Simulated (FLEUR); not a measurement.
# MnSi: moments and energy under compression and expansion

MnSi (space group P2₁3, No. 198), with a = 4.548 Å. Two magnetic states were followed over a range of volumes, computed with LDA in FLEUR (6 × 6 × 6 k-points); the cell was scaled and nothing relaxed.

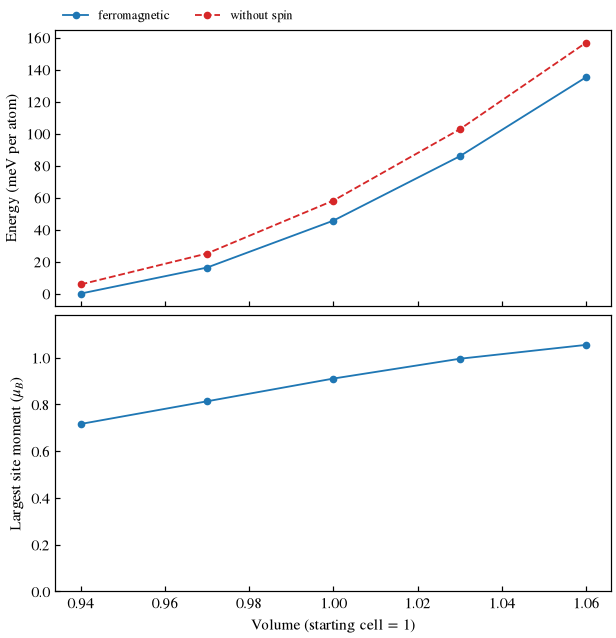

Of the states tried, the ferromagnetic one is lowest at every volume. In the ferromagnetic state the largest moment grows from 0.72 to 1.05 μB as the cell expands from 0.94 to 1.06. The real crystal takes a spiral order below about 29 K (arXiv:1401.2003), which collinear runs can't give.

Wall times in the study that this comes from, which may hold more runs than are used here (FLEUR, MnSi, 8 atoms, k-mesh 6×6×6), all on 4 MPI ranks of Arm Neoverse V1, shared host:

| run | level | runs | wall time |
| --- | --- | --- | --- |
| SCF | LDA, LAPW, spin-polarised | 5 | 9.5 to 9.8 min each |
| SCF (stopped at its time limit) | LDA, LAPW, spin-polarised | 9 | 2 to 15 min each |
| SCF | LDA, LAPW | 6 | 87 s to 2.9 min each |
| SCF (stopped at its time limit) | LDA, LAPW | 1 | 84 s |
